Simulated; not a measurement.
# AgB2: 7 runs along one coordinate

System: AgB2 (P6/mmm, 3 atoms in the cell).
Method: Kohn-Sham DFT of a periodic cell, PBE, built-in PAW, no spin polarisation.

The 7 runs differ only in the geometry, by an even scaling of the cell at fixed fractional positions. The structure derives from an entry of the Crystallography Open Database.

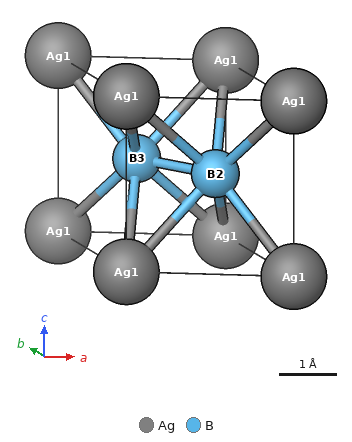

Figure 1. The structure of run 4 (ball-and-stick view of the cell of the calculation, seen slightly off an axis; atoms are numbered from 1 in the order of the input).

## Input of run 4
```yaml
crystal:
  lattice:
    - [3.0, 0.0, 0.0]
    - [-1.5, 2.5980762114, 0.0]
    - [0.0, 0.0, 3.24]
  atoms:
    - { symbol: Ag, position: [0.0, 0.0, 0.0] }
    - { symbol: B, position: [0.6666666667, 0.3333333333, 0.5] }
    - { symbol: B, position: [0.3333333333, 0.6666666667, 0.5] }
hamiltonian:
  xc: pbe
  pseudopotentials: { kind: paw }
kpoints:
  mp_grid: { grid: [10, 10, 8] }
scf:
  occupations: { method: fermi_dirac, width: 0.05 }
output:
  forces: true
  stress: true
  eigenvalues: true
```

Command:
```bash
dft run input.yaml --threads 2 --pin off --max-ram 5120MiB --backend cpu --events-out ev --progress --plain --runs-dir out
```

Lattice vectors (Å) and fractional positions of run 4:
```
   3.000000    0.000000    0.000000
  -1.500000    2.598076    0.000000
   0.000000    0.000000    3.240000
Ag  0.000000  0.000000  0.000000
B   0.666667  0.333333  0.500000
B   0.333333  0.666667  0.500000
```

Run 6 differs from it as follows:
```diff
-    - [3.0, 0.0, 0.0]
-    - [-1.5, 2.5980762114, 0.0]
-    - [0.0, 0.0, 3.24]
+    - [3.0394782115, 0.0, 0.0]
+    - [-1.5197391057, 2.6322653454, 0.0]
+    - [0.0, 0.0, 3.2826364684]
```

## Results, with one run withheld

| run | volume per atom (Å³) | free energy per atom, from the lowest run given (meV) | pressure (GPa) |
| --- | --- | --- | --- |
| 1 | 7.913 | 347.76 | 80.18 |
| 2 | 8.081 | 268.56 | 70.67 |
| 3 | 8.249 | 198.92 | 62.01 |
| 4 | 8.418 | 137.97 | 54.13 |
| 5 | 8.586 | 84.93 | 46.92 |
| 6 | 8.754 | ? | ? |
| 7 | 8.923 | 0.00 | 34.29 |

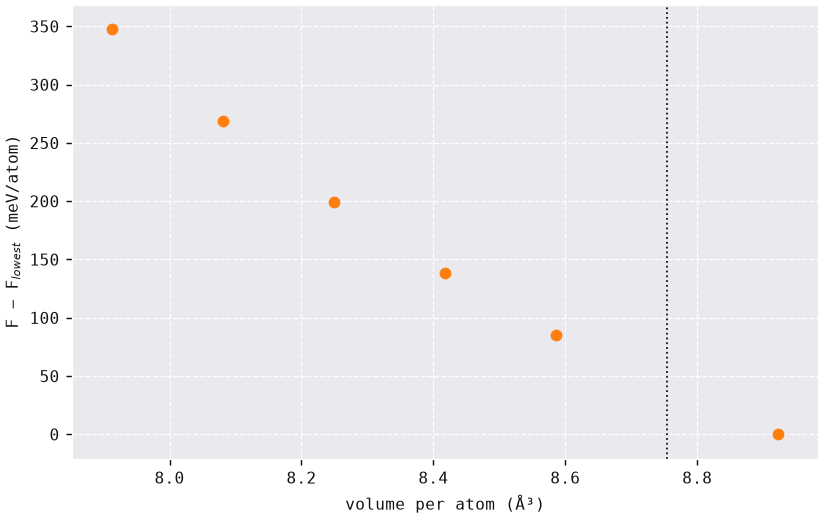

Figure 2. Free energy per atom of the runs given; the dotted line marks run 6.

Fit the runs given and predict run 6.

A cubic polynomial in V^(−2/3) (the Birch–Murnaghan form), fitted to the 6 runs given, misses them by at most 0.13 meV per atom. With x = V^(−2/3) − 0.24295 Å⁻², it reads F = 161.18 + 18385 x + 2.9283e+05 x² + 3.5352e+05 x³ (meV per atom). At run 6 it gives 39.34 meV per atom, and the run itself gives 39.15. The slope of the fit gives a pressure −dF/dV of 40.33 GPa there, and the run prints 40.33 GPa. The fit has no minimum inside this range.

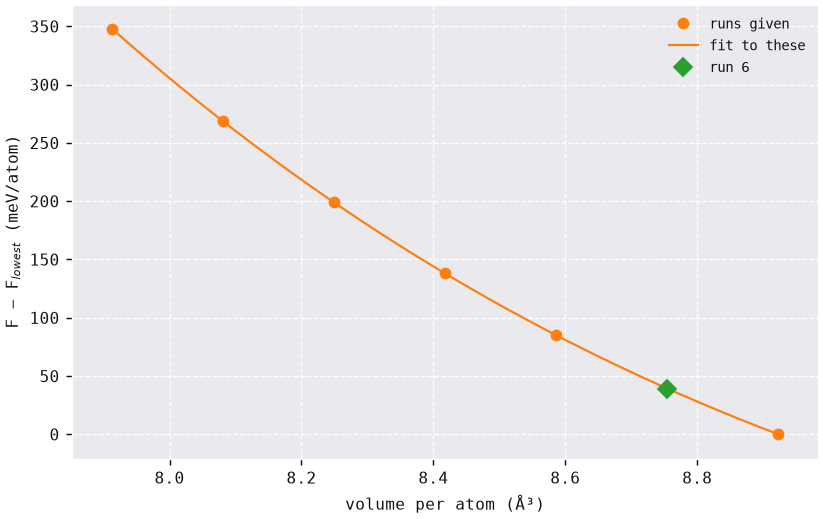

Figure 3. The fit and the withheld run.

## Output, shortened to warnings, some set-up lines, iterations and results (run 6)
```
Basis set: ecut = 420 eV, 527 PW (Γ), exchange–correlation on 48×48×48 points (8 copies of the dense FFT grid, shifted against one another)
Symmetry: 24 space group operations
k-points: 70 of 800
Initial density: superposition of atomic densities (neutral atoms: chi_scale 0, normalization atom), corrected by the library's trained network
[...]
SCF iter   1: F=—  HF=-7899.806273 eV  |F-HF|=—  |Δ(HF+E_count)|=         —  Δρ=2.73e-3  dr2=1.04e-3  ethr=1.77e-3  ⟨swp⟩=4.3  Hψ=5026  notcnv=0
SCF iter   2: F=—  HF=-7899.806477 eV  |F-HF|=—  |Δ(HF+E_count)|=   2.03e-4  Δρ=1.47e-3  dr2=3.04e-4  ethr=4.16e-6  ⟨swp⟩=2.5  Hψ=2312  notcnv=0
SCF iter   3: F=—  HF=-7899.806452 eV  |F-HF|=—  |Δ(HF+E_count)|=   2.44e-5  Δρ=1.85e-4  dr2=7.24e-6  ethr=1.21e-6  ⟨swp⟩=2.4  Hψ=1841  notcnv=0
SCF iter   4: F=—  HF=-7899.806452 eV  |F-HF|=—  |Δ(HF+E_count)|=   6.01e-7  Δρ=3.63e-5  dr2=1.71e-7  ethr=2.89e-8  ⟨swp⟩=2.5  Hψ=2011  notcnv=0
SCF iter   5: F=-7899.806452 eV  HF=-7899.806452 eV  |F-HF|=1.14e-9  |Δ(HF+E_count)|=   7.37e-8  Δρ=6.16e-6  dr2=5.91e-9  ethr=6.86e-10  ⟨swp⟩=2.1  Hψ=1913  notcnv=0
SCF iter   6: F=-7899.806452 eV  HF=-7899.806452 eV  |F-HF|=6.18e-11  |Δ(HF+E_count)|=   1.58e-9  Δρ=9.07e-7  dr2=1.41e-10  ethr=2.36e-11  ⟨swp⟩=1.5  Hψ=3744  notcnv=0
SCF 1 converged in 6 iterations: F = -7899.806452 eV  dr2 = 1.41e-10
SCF converged after 6 iterations
Free energy (F): -7899.806452 eV
Harris-Foulkes:  -7899.806452 eV  (|F-HF|=6.18e-11)
Internal energy: -7899.794030 eV  (E = F + TS)
E sigma→0 (E₀):  -7899.800241 eV
Entropy (-TS):   -0.012422 eV (-4.141 meV/atom)
Fermi energy:    17.658927 eV
--- Per-component energies (eV) ---
  E_band       = -179.342462
  E_kinetic    = 630.365044
  E_local      = -2404.975713  (includes V_loc(G=0)·N_el)
  E_nonlocal   = 104.679846
  E_hartree    = 1110.533077
  E_xc         = -251.782506
  E_vxc        = -314.878922  (∫ρ·V_xc dr)
  E_paw        = -4058.884117  (= ΣΔE_a)
  E_vpaw       = -415.598594  (= ΣTr[D̂ρ^β])
  E_aug_tail   = 0.000307  (compensation charges beyond the density's cutoff)
  E_ewald      = -3029.729968
  E_smearing   = -0.012422  (= −TS)
  E_closure    = 0.000000  (closes the sum)
  Σ components = -7899.806452   (vs F -7899.806452, Δ=0.00e0)
--- Forces (eV/Å), atoms counted from 1 ---
  atom   1  Ag     0.00000000     0.00000000     0.00000000
  atom   2  B      0.00000000     0.00000000     0.00000000
  atom   3  B     -0.00000000    -0.00000000     0.00000000
  max |Σ_I F_I| component: 5.55e-17 eV/Å
--- Stress (GPa, compression-positive) ---
       29.036669       0.000000       0.000000
        0.000000      29.036669       0.000000
        0.000000       0.000000      62.905897
  P = ⅓ Tr σ = 40.3264 GPa (403.264 kbar)
```

Timing: 7 timed runs behind this (PBE single point; inputs of 3 atoms) needed 0.72 to 1.8 s of wall time each (median 0.77 s), on 2 threads of Intel Xeon at 2.6 GHz (Ice Lake). The hosts were shared with other jobs. The program was a development build.
